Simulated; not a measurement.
# Ga3P2N: a trial structure relaxed, part 2 of 3

Where does this trial cell of Ga3P2N go when cell and atoms are let free?

DFT PBE, scalar-relativistic, plane waves, PAW.

### 4 A loose first relaxation

File input.yaml:

```yaml
crystal:
  lattice:
    - [5.45052085, 0.0, 0.0]
    - [-2.72526043, 4.72028952, 0.0]
    - [0.0, 0.0, 3.82827989]
  atoms:
    - { symbol: Ga, position: [0.5, 0.5, 0.45951599] }
    - { symbol: Ga, position: [0.5, 0.0, 0.45951599] }
    - { symbol: Ga, position: [0.0, 0.5, 0.45951599] }
    - { symbol: P, position: [0.66666667, 0.33333333, 0.96313798] }
    - { symbol: P, position: [0.33333333, 0.66666667, 0.96313798] }
    - { symbol: "N", position: [0.0, 0.0, 0.88881302], spin: 1.0 }
basis:
  ecutwfc: 420
kpoints:
  mp_grid: { grid: [6, 6, 4] }
hamiltonian:
  xc: pbe
scf:
  occupations: { method: gaussian, width: 0.1 }
  lower_state_search: "off"
output:
  forces: true
  stress: true
  eigenvalues: true
  populations: true
magnetization:
  spin_polarized: true
relax:
  adjacent_minimum: "off"
  f_tol: 0.04
  max_steps: 70
  cell: { stress_tol: 0.4 }
```

The run is started by

```console
> dft run input.yaml --threads 1 --pin off --max-ram 2560MiB --backend cpu --events-out ev --progress --plain --runs-dir out
```

Log:

```text
Warning: RAYON_NUM_THREADS=1 ignored (pool sized by the plan → 1); use --threads N
Engine: dft, x86_64-unknown-linux-gnu
Pseudopotentials: kind: paw
Pseudopotential: Ga, paw, valence charge 13, recommended cutoff 420 eV (normal), Ga.paw
Pseudopotential: P, paw, valence charge 5, recommended cutoff 420 eV (normal), P.paw
Pseudopotential: N, paw, valence charge 5, recommended cutoff 420 eV (normal), N.paw
Functional definition: PBE
  parameter kappa = 0.804
  parameter beta = 0.06672455060314922
  exchange = pbe_x(kappa = kappa, mu = beta*pi^2/3)
  correlation = pbe_c(beta = beta)
Crystal: 6 atoms, lattice volume = 98.494 Å³
Basis set: ecut = 420 eV, 1891 PW (Γ), exchange–correlation on 80×80×54 points (8 copies of the dense FFT grid, shifted against one another)
Bands: 34, of which v1, the nominal top of the filled ones, is band 27 counted from 1 (26 counted from 0)
Symmetry: 12 space group operations
Space group: P6mm (ITA 183), of the structure as read, at distance tolerance 4.6e-5 Å
Magnetic group: BNS 183.185 (UNI 1415), of the structure as read, at distance tolerance 4.6e-5 Å
k-points: 21 of 144 (time reversal used)
Non-local potential: Ga, projectors of the file, l = 0: 2, l = 1: 2, l = 2: 3, l = 3: 1
Non-local potential: P, projectors of the file, l = 0: 2, l = 1: 2, l = 2: 2
Non-local potential: N, projectors of the file, l = 0: 2, l = 1: 2, l = 2: 1
PAW form: soft (Blöchl's): semilocal exchange-correlation on the pseudo side does not see the compensation charge
PAW one-centre angular grid: Ga, 590 points (default); XC on 64 Gauss nodes
PAW one-centre angular grid: P, 110 points (default); XC on 64 Gauss nodes
PAW one-centre angular grid: N, 110 points (default); XC on 64 Gauss nodes
Starting moments: Σ|m| = 1 μB on 1 of 6 sites
Initial wavefunctions: pseudopotential atomic-orbital guess
Functional: x = pbe(κ = 0.804, μ = 0.2195149727645171), c = pbe(β = 0.06672455060314922)
SCF iter   1: F=—  HF=-13239.441700 eV  |F-HF|=—  |Δ(HF+E_count)|=         —  Δρ=5.26e-2 (↑4.41e-2 ↓5.26e-2)  dr2=1.99e1  dr2_m=2.80e-2  M=1.348 μB ∫|m|=1.398 μB  β_m=1.00  ethr=3.10e-3  ⟨swp⟩=7.7  Hψ=6242  notcnv=0
preconditioner: auto → Kerker (q_TF=auto, 2.468 Å⁻¹)  [metal: Δε(μ)=0.025 eV  Ē_g=13.916 eV  σ=0.100 eV  W_gap=0.14  n_scr=26 (ndim 8)  ℏωp=27.5 eV  f_vac=0.000  D(μ)=4.49/eV (n_scr^D=44)]
spin=Collinear: Kerker preconditioning applied to the charge; magnetization (m = ρ↑ − ρ↓) channel mixes plain (no charge-response kernel on spin).
SCF iter   2: F=—  HF=-13237.663594 eV  |F-HF|=—  |Δ(HF+E_count)|=    1.78e0  Δρ=2.61e-2 (↑2.61e-2 ↓1.93e-2)  dr2=8.81e-1  dr2_m=2.98e-1  M=1.904 μB ∫|m|=1.959 μB  β_m=1.00  ethr=3.10e-3  ⟨swp⟩=3.0  Hψ=2575  notcnv=0  defer=63
SCF iter   3: F=—  HF=-13237.728884 eV  |F-HF|=—  |Δ(HF+E_count)|=   6.53e-2  Δρ=1.59e-2 (↑1.59e-2 ↓1.48e-2)  dr2=8.31e-1  dr2_m=1.13e-1  M=2.292 μB ∫|m|=2.355 μB  β_m=1.00  ethr=1.63e-3  ⟨swp⟩=2.0  Hψ=1920  notcnv=0  defer=64
SCF iter   4: F=—  HF=-13237.539858 eV  |F-HF|=—  |Δ(HF+E_count)|=   1.89e-1  Δρ=6.41e-3 (↑6.41e-3 ↓5.72e-3)  dr2=1.07e-1  dr2_m=9.26e-4  M=2.226 μB ∫|m|=2.343 μB  β_m=0.30  ethr=1.54e-3  ⟨swp⟩=2.7  Hψ=2153  notcnv=0  defer=65
SCF iter   5: F=—  HF=-13237.585037 eV  |F-HF|=—  |Δ(HF+E_count)|=   4.52e-2  Δρ=3.45e-3 (↑3.45e-3 ↓3.05e-3)  dr2=6.39e-2  dr2_m=4.09e-3  M=2.306 μB ∫|m|=2.411 μB  β_m=1.00  ethr=1.98e-4  ⟨swp⟩=2.1  Hψ=2128  notcnv=0  defer=67
SCF iter   6: F=—  HF=-13237.592968 eV  |F-HF|=—  |Δ(HF+E_count)|=   7.93e-3  Δρ=1.47e-3 (↑1.20e-3 ↓1.47e-3)  dr2=1.74e-2  dr2_m=8.58e-5  M=2.320 μB ∫|m|=2.432 μB  β_m=1.00  ethr=1.18e-4  ⟨swp⟩=2.0  Hψ=2027  notcnv=0  defer=68
SCF iter   7: F=—  HF=-13237.605435 eV  |F-HF|=—  |Δ(HF+E_count)|=   1.25e-2  Δρ=8.23e-4 (↑8.23e-4 ↓7.89e-4)  dr2=6.42e-3  dr2_m=1.97e-5  M=2.313 μB ∫|m|=2.432 μB  β_m=0.30  ethr=3.21e-5  ⟨swp⟩=2.0  Hψ=1449  notcnv=0  defer=68
Mixer restart at iter 7: flushing history
spin-set hold released at iteration 7 (site moments contracting): the magnetisation degrees of freedom join the quasi-Newton model from the next iteration; the mixer history was flushed
SCF iter   8: F=—  HF=-13237.612384 eV  |F-HF|=—  |Δ(HF+E_count)|=   6.95e-3  Δρ=6.88e-4 (↑6.88e-4 ↓6.11e-4)  dr2=3.92e-3  dr2_m=1.74e-5  M=2.310 μB ∫|m|=2.430 μB  β_m=0.65  ethr=1.19e-5  ⟨swp⟩=1.4  Hψ=1382  notcnv=0  defer=68
SCF iter   9: F=—  HF=-13237.619684 eV  |F-HF|=—  |Δ(HF+E_count)|=   7.30e-3  Δρ=4.04e-4 (↑2.92e-4 ↓4.04e-4)  dr2=1.54e-3  dr2_m=1.13e-5  M=2.309 μB ∫|m|=2.435 μB  β_m=0.67  ethr=7.27e-6  ⟨swp⟩=2.0  Hψ=1911  notcnv=0  defer=68
SCF iter  10: F=—  HF=-13237.619631 eV  |F-HF|=—  |Δ(HF+E_count)|=   5.38e-5  Δρ=2.01e-4 (↑2.01e-4 ↓1.99e-4)  dr2=4.62e-4  dr2_m=7.74e-7  M=2.305 μB ∫|m|=2.432 μB  β_m=0.83  ethr=2.86e-6  ⟨swp⟩=1.4  Hψ=1382  notcnv=0  defer=68
SCF iter  11: F=—  HF=-13237.619707 eV  |F-HF|=—  |Δ(HF+E_count)|=   7.67e-5  Δρ=1.00e-4 (↑6.92e-5 ↓1.00e-4)  dr2=1.13e-5  dr2_m=5.14e-6  M=2.300 μB ∫|m|=2.429 μB  β_m=0.92  ethr=8.56e-7  ⟨swp⟩=2.0  Hψ=1886  notcnv=0  defer=68
SCF iter  12: F=—  HF=-13237.619716 eV  |F-HF|=—  |Δ(HF+E_count)|=   9.03e-6  Δρ=6.00e-5 (↑2.74e-5 ↓6.00e-5)  dr2=9.17e-6  dr2_m=7.62e-7  M=2.299 μB ∫|m|=2.428 μB  β_m=0.86  ethr=2.10e-8  ⟨swp⟩=2.1  Hψ=2557  notcnv=0  defer=68
SCF iter  13: F=—  HF=-13237.619715 eV  |F-HF|=—  |Δ(HF+E_count)|=   9.67e-7  Δρ=2.60e-5 (↑1.82e-5 ↓2.60e-5)  dr2=1.96e-6  dr2_m=1.23e-7  M=2.299 μB ∫|m|=2.428 μB  β_m=0.78  ethr=1.70e-8  ⟨swp⟩=2.0  Hψ=2479  notcnv=0  defer=68
SCF iter  14: F=—  HF=-13237.619715 eV  |F-HF|=—  |Δ(HF+E_count)|=   3.73e-7  Δρ=7.61e-6 (↑5.32e-6 ↓7.61e-6)  dr2=1.15e-7  dr2_m=2.07e-8  M=2.299 μB ∫|m|=2.428 μB  β_m=0.89  ethr=3.62e-9  ⟨swp⟩=2.0  Hψ=2499  notcnv=0  defer=68
iter 15 did not close the SCF: its close was put off until two iterations running show no level that it waits for move by more than its bar (scf_convergence_deferred on its scf_iter line)
SCF iter  15: F=-13237.619715 eV  HF=-13237.619715 eV  |F-HF|=1.72e-9  |Δ(HF+E_count)|=   8.09e-8  Δρ=1.62e-6 (↑1.62e-6 ↓1.22e-6)  dr2=5.39e-9  dr2_m=1.07e-9  M=2.299 μB ∫|m|=2.428 μB  β_m=0.94  ethr=1.85e-10  ⟨swp⟩=11.9  Hψ=6278  notcnv=0
iter 16 did not close the SCF: its close was put off until two iterations running show no level that it waits for move by more than its bar (scf_convergence_deferred on its scf_iter line)
SCF iter  16: F=-13237.619715 eV  HF=-13237.619715 eV  |F-HF|=6.73e-11  |Δ(HF+E_count)|=   3.37e-9  Δρ=2.34e-7 (↑1.79e-7 ↓2.34e-7)  dr2=1.50e-10  dr2_m=1.04e-11  M=2.299 μB ∫|m|=2.428 μB  β_m=0.97  ethr=9.99e-12  ⟨swp⟩=1.9  Hψ=3658  notcnv=0
SCF iter  17: F=-13237.619715 eV  HF=-13237.619715 eV  |F-HF|=1.27e-11  |Δ(HF+E_count)|=  1.02e-10  Δρ=8.43e-8 (↑6.31e-8 ↓8.43e-8)  dr2=1.54e-11  dr2_m=1.45e-12  M=2.299 μB ∫|m|=2.428 μB  ethr=1.00e-12  ⟨swp⟩=1.0  Hψ=3135  notcnv=0
SCF 1 converged in 17 iterations: F = -13237.619715 eV  dr2 = 1.54e-11
relax step   1: F+E_penalty+E_count = -13237.61971511 eV  Δ(F+E_penalty+E_count) = +0.000e0 eV  max|allowed force component| = 2.224e-1 eV/Å  Δτ_max = 0.0000 Å  P = +11.304 GPa  Ω = 98.494 Å³  (17 SCF iters, dr2 threshold 1.00e-7 eV, accepted)
[... from here on, the SCF cycles and remarks between the steps are left out ...]
relax step   2: F+E_penalty+E_count = -13238.21342533 eV  Δ(F+E_penalty+E_count) = -5.937e-1 eV  max|allowed force component| = 2.220e-1 eV/Å  Δτ_max = 0.0792 Å  P = +4.261 GPa  Ω = 108.288 Å³  energy of the carried Pulay correction = -8.281e-3 eV  (8 SCF iters, dr2 threshold 6.00e-7 eV, accepted)
relax step   3: F+E_penalty+E_count = -13238.48070211 eV  Δ(F+E_penalty+E_count) = -2.673e-1 eV  max|allowed force component| = 2.815e-1 eV/Å  Δτ_max = 0.1806 Å  P = +0.713 GPa  Ω = 116.095 Å³  energy of the carried Pulay correction = -1.434e-2 eV  (9 SCF iters, dr2 threshold 6.00e-7 eV, accepted)
relax step   4: F+E_penalty+E_count = -13238.56357148 eV  Δ(F+E_penalty+E_count) = -8.287e-2 eV  max|allowed force component| = 3.460e-1 eV/Å  Δτ_max = 0.1952 Å  P = -0.111 GPa  Ω = 118.003 Å³  energy of the carried Pulay correction = -1.576e-2 eV  (9 SCF iters, dr2 threshold 6.00e-7 eV, accepted)
relax step   5: F+E_penalty+E_count = -13238.65286099 eV  Δ(F+E_penalty+E_count) = -8.929e-2 eV  max|allowed force component| = 4.431e-1 eV/Å  Δτ_max = 0.1982 Å  P = -0.308 GPa  Ω = 117.985 Å³  energy of the carried Pulay correction = -1.575e-2 eV  (9 SCF iters, dr2 threshold 6.00e-7 eV, accepted)
relax step   6: F+E_penalty+E_count = -13238.76471215 eV  Δ(F+E_penalty+E_count) = -1.119e-1 eV  max|allowed force component| = 4.845e-1 eV/Å  Δτ_max = 0.1980 Å  P = -0.511 GPa  Ω = 117.704 Å³  energy of the carried Pulay correction = -1.554e-2 eV  (9 SCF iters, dr2 threshold 6.00e-7 eV, accepted)
relax step   7: F+E_penalty+E_count = -13238.87022117 eV  Δ(F+E_penalty+E_count) = -1.055e-1 eV  max|allowed force component| = 3.867e-1 eV/Å  Δτ_max = 0.1977 Å  P = -0.726 GPa  Ω = 117.206 Å³  energy of the carried Pulay correction = -1.517e-2 eV  (9 SCF iters, dr2 threshold 6.00e-7 eV, accepted)
relax step   8: F+E_penalty+E_count = -13238.94266787 eV  Δ(F+E_penalty+E_count) = -7.245e-2 eV  max|allowed force component| = 1.707e-1 eV/Å  Δτ_max = 0.1950 Å  P = -0.368 GPa  Ω = 115.735 Å³  energy of the carried Pulay correction = -1.407e-2 eV  (11 SCF iters, dr2 threshold 6.00e-7 eV, accepted)
relax step   9: F+E_penalty+E_count = -13238.95714618 eV  Δ(F+E_penalty+E_count) = -1.448e-2 eV  max|allowed force component| = 5.026e-3 eV/Å  Δτ_max = 0.1175 Å  P = -0.016 GPa  Ω = 114.798 Å³  energy of the carried Pulay correction = -1.337e-2 eV  (8 SCF iters, dr2 threshold 6.00e-7 eV, accepted)
relax step  10: F+E_penalty+E_count = -13238.99729756 eV  Δ(F+E_penalty+E_count) = -4.015e-2 eV  max|allowed force component| = 5.099e-3 eV/Å  Δτ_max = 0.0000 Å  P = +0.429 GPa  Ω = 114.798 Å³  stress off target by 6.30e-1 GPa  SCF on the basis re-selected at this cell (its energy is not comparable with the rows above)  (8 SCF iters)
relax step  11: F+E_penalty+E_count = -13238.99975392 eV  Δ(F+E_penalty+E_count) = -2.456e-3 eV  max|allowed force component| = 3.702e-4 eV/Å  Δτ_max = 0.0035 Å  P = -0.004 GPa  Ω = 115.860 Å³  energy of the carried Pulay correction = -8.068e-4 eV  (7 SCF iters, dr2 threshold 6.00e-7 eV, accepted)
relax step  12: F+E_penalty+E_count = -13239.00057328 eV  Δ(F+E_penalty+E_count) = -8.194e-4 eV  max|allowed force component| = 3.575e-4 eV/Å  Δτ_max = 0.0000 Å  P = -0.005 GPa  Ω = 115.860 Å³  stress off target by 2.87e-1 GPa  SCF on the basis re-selected at this cell (its energy is not comparable with the rows above)  (6 SCF iters)
basis re-selected at this cell: Δ(F+E_penalty+E_count) = -8.194e-4 eV, ΔP = -0.001 GPa vs the last step (what re-selecting the basis moved, of the pressure what is left beyond the Pulay correction that the steps carried, after the strain that the cell walked since its last selection, with what the two solves' SCF thresholds leave and, on support functions, any second-order correction that the steps lacked; it is no measure of the basis error at this ecutwfc). The dense FFT grid was sized anew with the basis: this SCF ran on 45×45×25 points, the steps before it on 40×40×25, so part of this shift can come from that change (see relax.cell in the input reference). This SCF's stress stands 2.87e-1 GPa from its target on what of the cell is left free (relax.cell.stress_tol is 4.00e-1 GPa) and its largest allowed force component is 3.57e-4 eV/Å (relax.f_tol is 4.00e-2 eV/Å): within both
SCF converged after 6 iterations
Magnetization: 2.1959 μB (28.0979 up, 25.9021 down)
Absolute magnetization: 2.3618 μB (∫|ρ↑−ρ↓|, with the PAW one-centre terms)
Spin contamination: 0.1431 ħ² per cell (⟨S²⟩ above its minimum at these occupations)
Per-site moments (μB) at R_I (Å): [(0.00900792583517385, 1.0464186783369809), (0.009007925835174492, 1.0464186783369807), (0.009007925835174005, 1.0464186783369807), (0.07988446918336731, 1.0464186783369807), (0.07988446918336733, 1.0464186783369807), (1.8615890884301383, 1.2402204862304187)]
Free energy (F): -13239.000573 eV
Harris-Foulkes:  -13239.000573 eV  (|F-HF|=3.54e-9)
Internal energy: -13238.980830 eV  (E = F + TS)
E sigma→0 (E₀):  -13238.990701 eV
Entropy (-TS):   -0.019744 eV (-3.291 meV/atom)
Fermi energy:    6.656480 eV
--- Per-component energies (eV) ---
  E_band       = -210.228849
  E_kinetic    = 604.084645
  E_local      = -6884.446574  (includes V_loc(G=0)·N_el)
  E_nonlocal   = 1387.341925
  E_hartree    = 3154.532716
  E_xc         = -386.124236
  E_vxc        = -365.691337  (∫ρ·V_xc dr)
  E_paw        = -7227.630074  (= ΣΔE_a)
  E_vpaw       = -1260.584972  (= ΣTr[D̂ρ^β])
  E_aug_tail   = -0.000282  (compensation charges beyond the density's cutoff)
  E_ewald      = -3886.738948
  E_smearing   = -0.019744  (= −TS)
  E_closure    = -0.000000  (closes the sum)
  Σ components = -13239.000573   (vs F -13239.000573, Δ=0.00e0)
--- Forces (eV/Å), atoms counted from 1 ---
  atom   1  Ga     0.00000000     0.00000000     0.00022332
  atom   2  Ga     0.00000000    -0.00000000     0.00022332
  atom   3  Ga     0.00000000    -0.00000000     0.00022332
  atom   4  P      0.00000000     0.00000000    -0.00036002
  atom   5  P     -0.00000000    -0.00000000    -0.00036002
  atom   6  N     -0.00000000     0.00000000     0.00003480
  max |Σ_I F_I| component: 1.53e-5 eV/Å
--- Stress (GPa, compression-positive) ---
        0.136141       0.000000      -0.000000
        0.000000       0.136141       0.000000
       -0.000000       0.000000      -0.287307
  P = ⅓ Tr σ = -0.0050 GPa (-0.050 kbar)
--- Band table (eV; the first three rows and the last of 42) ---
  k-point 0 ↑: bands = ["-8.4250", "-8.2599", "-8.2371", "-8.2371", "-8.1936", "-8.1217", "-8.1217", "-8.1176", "-8.1176", "-8.0523", "-8.0523", "-8.0414", "-8.0252", "-8.0252", "-7.9910", "-7.0403", "-5.5853", "-3.9193", "0.3335", "0.3335", "2.8438", "2.8438", "3.5631", "4.9982", "5.1994", "5.6930", "5.6930", "6.2541", "8.5385", "10.4142", "10.4142", "10.6669", "10.6669", "10.8854"]
[... 3 lines left out ...]
--- Relaxed structure (10 steps of the walk, 10 accepted, 2 SCFs on fresh bases) ---
  F+E_penalty+E_count = -13239.00057328 eV   max|allowed force component| = 3.575e-4 eV/Å   (the final SCF, on the basis selected at the relaxed cell)
  cell:  # Å, volume = 115.8596 Å³
    - [6.013190236192578, 3.1847570315472073e-9, 7.02968243016236e-18]
    - [-3.0065951208543695, 5.207575500738942, -3.514841218305498e-18]
    - [4.937434902272433e-18, -6.91824849285759e-34, 3.699912804897932]
  atoms:
    - { symbol: Ga, position: [0.5, 0.4999999999999999, 0.5322641459508428] }
    - { symbol: Ga, position: [0.5, -5.143150949469981e-26, 0.5322641459508428] }
    - { symbol: Ga, position: [-4.370424795185468e-19, 0.4999999999999999, 0.5322641459508428] }
    - { symbol: P, position: [0.6666666666666667, 0.33333333333333326, 1.0322881386921292] }
    - { symbol: P, position: [0.3333333333333333, 0.6666666666666665, 1.0322881386921292] }
    - { symbol: N, position: [-4.633815574865309e-18, 2.8338680821391348e-27, 0.5322682347632118] }
--- Löwdin populations: 6 sites ---
  site symbol       q [e]    m [muB]
     0     Ga     12.8777    -0.0307
     1     Ga     12.8777    -0.0307
     2     Ga     12.8777    -0.0307
     3      P      4.9144     0.1218
     4      P      4.9144     0.1218
     5      N      5.3106     2.0383
  spilling = 0.004211 (of n_electrons = 54.000000)
```

It took 6.9 min on 1 thread of Intel Xeon at 2.50GHz (Skylake/Cascade Lake), shared host; peak memory 0.47 GiB.

The steps of the relaxation:

| step | energy from step 1 (eV/cell) | largest force component (eV/Å) | pressure (GPa) | volume (Å³) |
| --- | --- | --- | --- | --- |
| 1 | 0.0000 | 0.2224 | 11.30 | 98.49 |
| 2 | -0.5937 | 0.2220 | 4.26 | 108.29 |
| 3 | -0.8610 | 0.2815 | 0.71 | 116.10 |
| 4 | -0.9439 | 0.3460 | -0.11 | 118.00 |
| 5 | -1.0331 | 0.4431 | -0.31 | 117.98 |
| 6 | -1.1450 | 0.4845 | -0.51 | 117.70 |
| 7 | -1.2505 | 0.3867 | -0.73 | 117.21 |
| 8 | -1.3230 | 0.1707 | -0.37 | 115.73 |
| 9 | -1.3374 | 0.0050 | -0.02 | 114.80 |
| 10 | -1.3776 | 0.0051 | 0.43 | 114.80 |
| 11 | -1.3800 | 0.0004 | 0.00 | 115.86 |
| 12 | -1.3809 | 0.0004 | -0.01 | 115.86 |

Step 1 is the start. Steps 10, 12 each repeat the geometry before them on a plane-wave basis chosen anew, so the energy can jump there without any move.

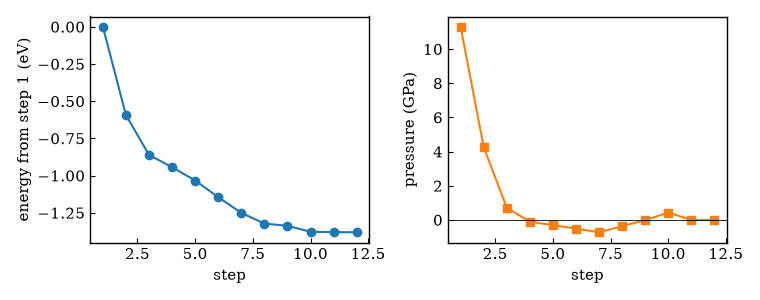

Energy and pressure along the relaxation.

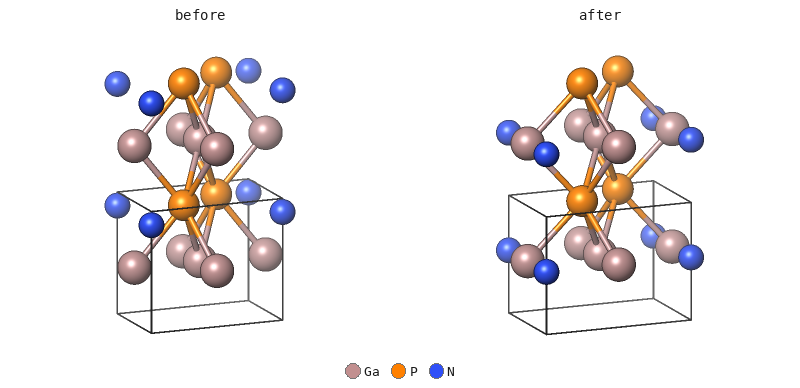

The structure before (left) and after (right) the relaxation, drawn at the same scale.

|  | before | after | change |
| --- | --- | --- | --- |
| a (Å) | 5.451 | 6.013 | +10.3 % |
| b (Å) | 5.451 | 6.013 | +10.3 % |
| c (Å) | 3.828 | 3.700 | -3.4 % |
| volume (Å³/atom) | 16.42 | 19.31 | +17.6 % |
| shortest distance (Å) | 2.467 | 2.537 | +2.8 % |
| space group (0.01 Å) | P6mm | P6/mmm | changed |

By site:

```csv
atom,moment in the atom's sphere (μB),Löwdin electrons
Ga1,0.01,12.88
Ga2,0.01,12.88
Ga3,0.01,12.88
P4,0.08,4.91
P5,0.08,4.91
N6,1.86,5.31
```

The Löwdin counts miss 0.23 of the 54 electrons, which the atomic orbitals do not span, so they are no charges.

### 5 Another rough relaxation

The end of the coarse run is made exact in the group found at a tolerance of 0.06 Å and reduced to its primitive cell.

File input.yaml:

```yaml
crystal:
  lattice:
    - [6.0131902362, 0.0, 0.0]
    - [-3.0065951181, 5.2075755023, 0.0]
    - [0.0, 0.0, 3.6999128049]
  atoms:
    - { symbol: Ga, position: [0.5, 0.5, 0.5] }
    - { symbol: Ga, position: [0.5, 0.0, 0.5] }
    - { symbol: Ga, position: [0.0, 0.5, 0.5] }
    - { symbol: P, position: [0.6666666667, 0.3333333333, 0.0] }
    - { symbol: P, position: [0.3333333333, 0.6666666667, 0.0] }
    - { symbol: "N", position: [0.0, 0.0, 0.5], spin: 2.05 }
basis:
  ecutwfc: 420
kpoints:
  mp_grid: { grid: [3, 3, 6] }
hamiltonian:
  xc: pbe
scf:
  occupations: { method: gaussian, width: 0.1 }
  lower_state_search: "off"
output:
  forces: true
  stress: true
  eigenvalues: true
  populations: true
magnetization:
  spin_polarized: true
relax:
  adjacent_minimum: "off"
  f_tol: 0.04
  max_steps: 70
  cell: { stress_tol: 0.4 }
```

The run is started by

```console
> dft run input.yaml --threads 1 --pin off --max-ram 2560MiB --backend cpu --events-out ev --progress --plain --runs-dir out
```

Log, cut to the lines that bear on the results:

```text
[...]
relax step   5: F+E_penalty+E_count = -13239.34534314 eV  Δ(F+E_penalty+E_count) = -1.957e-3 eV  max|allowed force component| = 2.776e-17 eV/Å  Δτ_max = 0.0000 Å  P = +0.022 GPa  Ω = 116.373 Å³  stress off target by 6.40e-2 GPa  SCF on the basis re-selected at this cell (its energy is not [...]
SCF converged after 6 iterations
Magnetization: 1.9408 μB (27.9704 up, 26.0296 down)
[...]
    - { symbol: P, position: [0.3333333333333333, 0.6666666666666667, 0.0] }
    - { symbol: N, position: [-3.360820732648876e-36, 2.6196458921562037e-35, 0.49999999999999994] }
--- Löwdin populations: 6 sites ---
  site symbol       q [e]    m [muB]
     0     Ga     12.8299    -0.0454
     1     Ga     12.8299    -0.0454
     2     Ga     12.8299    -0.0454
     3      P      4.9716     0.0435
     4      P      4.9716     0.0435
     5      N      5.3463     1.9942
  spilling = 0.004085 (of n_electrons = 54.000000)
```

Run time: 90 s. Hardware: 1 thread of Intel Xeon at 2.50GHz (Skylake/Cascade Lake), shared host; peak memory 0.47 GiB.

Site by site:

```csv
atom,moment in the atom's sphere (μB),Löwdin electrons
Ga1,0.00,12.83
Ga2,0.00,12.83
Ga3,0.00,12.83
P4,0.03,4.97
P5,0.03,4.97
N6,1.83,5.35
```

The Löwdin counts miss 0.22 of the 54 electrons, which the atomic orbitals do not span, so they are no charges.

[end of part 2 of 3]
